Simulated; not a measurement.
**Single-point calculation, with input and output: C$_{3}$H$_{7}$GaO**

- system: C$_{3}$H$_{7}$GaO, multiplicity 5
- method: UKS r2SCAN-d3bjatm/def2-mTZVPP

Some settings of this run were made unusual or wrong on purpose. The geometry comes from this level: PBE0-D4/def2-TZVP. Figures and captions count atoms from 1; the log counts them from 0 in places.

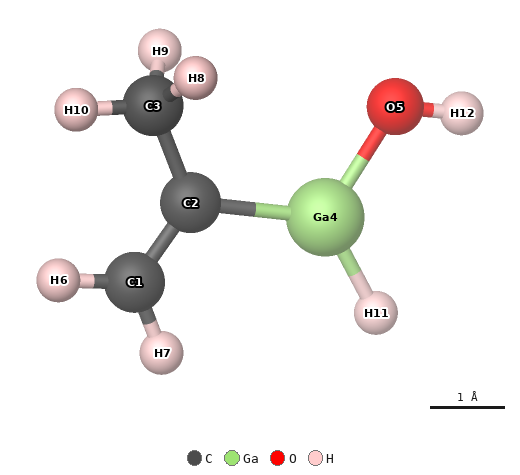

Figure 1. The structure (ball-and-stick view, seen at a tilt; atoms are numbered from 1 in the order of the input). Sticks mark near contacts. Bond lengths as drawn: C–C 1.33 to 1.50 Å, C–Ga 1.95 Å, C–H 1.09 Å, Ga–H 1.57 Å, Ga–O 1.79 Å and H–O 0.96 Å.

## Input
```yaml
crystal:
  periodic: [false, false, false]
  atoms:
    - {symbol: C, position_ang: [0.194550, 0.641377, 1.688912]}
    - {symbol: C, position_ang: [-0.051274, 0.315722, 0.418947]}
    - {symbol: C, position_ang: [-0.907208, 1.163247, -0.469607]}
    - {symbol: Ga, position_ang: [0.755503, -1.326923, -0.248991]}
    - {symbol: O, position_ang: [0.373164, -1.686921, -1.963990]}
    - {symbol: H, position_ang: [-0.218650, 1.543845, 2.139857]}
    - {symbol: H, position_ang: [0.814146, 0.028069, 2.337314]}
    - {symbol: H, position_ang: [-0.352235, 1.493561, -1.352440]}
    - {symbol: H, position_ang: [-1.763136, 0.597194, -0.848417]}
    - {symbol: H, position_ang: [-1.281591, 2.047604, 0.055151]}
    - {symbol: H, position_ang: [1.669526, -2.322580, 0.541892]}
    - {symbol: H, position_ang: [0.767215, -2.494205, -2.298628]}
basis:
  gaussian: {orbitals: def2-mTZVPP}
magnetization: {spin_polarized: true, initial_magnetization: 4}
hamiltonian: {xc: {name: r2SCAN}, dispersion: d3bjatm, pseudopotentials: {relativity: none}}
accuracy: high
output: {forces: true}
```

Machine: 4 threads of Intel Xeon, 15 GiB of memory available, shared host.

Launched with:
```bash
dft run in.yaml --threads 4 --pin off --events-out ev --progress --plain --max-ram 10444MiB
```

## The program's output
```
Functional definition: r2SCAN
  name "r2SCAN"
  cite "Furness, Kaplan, Ning, Perdew & Sun, J. Phys. Chem. Lett. 11, 8208 (2020) doi:10.1021/acs.jpclett.0c02405"
  cite "Furness, Kaplan, Ning, Perdew & Sun, J. Phys. Chem. Lett. 11, 9248 (2020) doi:10.1021/acs.jpclett.0c03077"
  parent r2scan
  parameter k0 = 0.174
  parameter k1 = 0.065
  parameter a1 = 4.9479
  exchange = r2scan_x(k0 = k0, k1 = k1, a1 = a1)
  correlation = r2scan_c
3286 factors; integrals over basis functions are off by at most 2.9e-8 eV
mean field evaluation 1: about -57619.7251 eV, gradient 6.5e1 eV
mean field evaluation 2: about -57522.3591 eV, gradient 1.4e2 eV
mean field evaluation 4: about -57632.3842 eV, gradient 2.6e1 eV
mean field evaluation 8: about -57639.3616 eV, gradient 3.3e0 eV
mean field evaluation 16: about -57639.4209 eV, gradient 4.4e-1 eV
mean field evaluation 32: about -57639.4219 eV, gradient 2.3e-5 eV
mean field evaluation 64: about -57639.4220 eV, gradient 1.0e-7 eV
mean field evaluation 96: about -57639.2334 eV, gradient 1.8e0 eV
mean field evaluation 128: about -57638.1960 eV, gradient 5.6e0 eV
mean field -57639.42199720 eV, -2118.2096889935 hartree, gradient 2.5e-8 eV, S^2 6.016063; 16 other end points of the search recorded, 0 dependent functions left out
the calculation of the forces begins
reference -57639.42200079 eV, -2118.2096891256 hartree; 34, 30 occupied and 118, 122 virtual orbitals, 3286 factors
Total energy: -57639.48862010 eV, -2118.2121373399 hartree
Atom 0 at     0.194550     0.641377     1.688912 Å, force     2.006516     1.622817     8.600497 eV/Å
Atom 1 at    -0.051274     0.315722     0.418947 Å, force    -2.807527     0.827155    -7.003710 eV/Å
Atom 2 at    -0.907208     1.163247    -0.469607 Å, force     0.632917    -1.213208    -0.330435 eV/Å
Atom 3 at     0.755503    -1.326923    -0.248991 Å, force     0.547101    -1.299352    -0.883504 eV/Å
Atom 4 at     0.373164    -1.686921    -1.963990 Å, force    -0.411709    -0.233669    -0.303771 eV/Å
Atom 5 at    -0.218650     1.543845     2.139857 Å, force     0.050004    -0.042206    -0.033361 eV/Å
Atom 6 at     0.814146     0.028069     2.337314 Å, force    -0.106785     0.198631     0.145176 eV/Å
Atom 7 at    -0.352235     1.493561    -1.352440 Å, force     0.036461     0.125459    -0.270478 eV/Å
Atom 8 at    -1.763136     0.597194    -0.848417 Å, force    -0.268513    -0.045771    -0.184062 eV/Å
Atom 9 at    -1.281591     2.047604     0.055151 Å, force     0.127696    -0.080005     0.283381 eV/Å
Atom 10 at     1.669526    -2.322580     0.541892 Å, force    -0.043213     0.134796     0.381445 eV/Å
Atom 11 at     0.767215    -2.494205    -2.298628 Å, force     0.237052     0.005354    -0.401176 eV/Å
Dipole moment:    -0.144084     0.391409     0.243874 e Å
```

## Outcome

```json
{"quantity": "outcome", "value": "converged"}
{"quantity": "total energy", "value": "−57639.4886 eV"}
{"quantity": "mean-field energy", "value": "−57639.4220 eV"}
{"quantity": "dispersion energy", "value": "−0.0666 eV"}
{"quantity": "⟨S²⟩", "value": "6.016"}
{"quantity": "SCF solution under orbital rotations", "value": "stable"}
{"quantity": "largest force (length of the vector)", "value": "8.979 eV/Å"}
{"quantity": "dipole moment", "value": "2.32 D"}
{"quantity": "wall time", "value": "30 s (CPU time 1.8 min)"}
{"quantity": "peak memory", "value": "0.97 GiB"}
```

The input was spoiled on purpose: spin. The run converged all the same; its numbers are those of the faulty input and shouldn't be used.
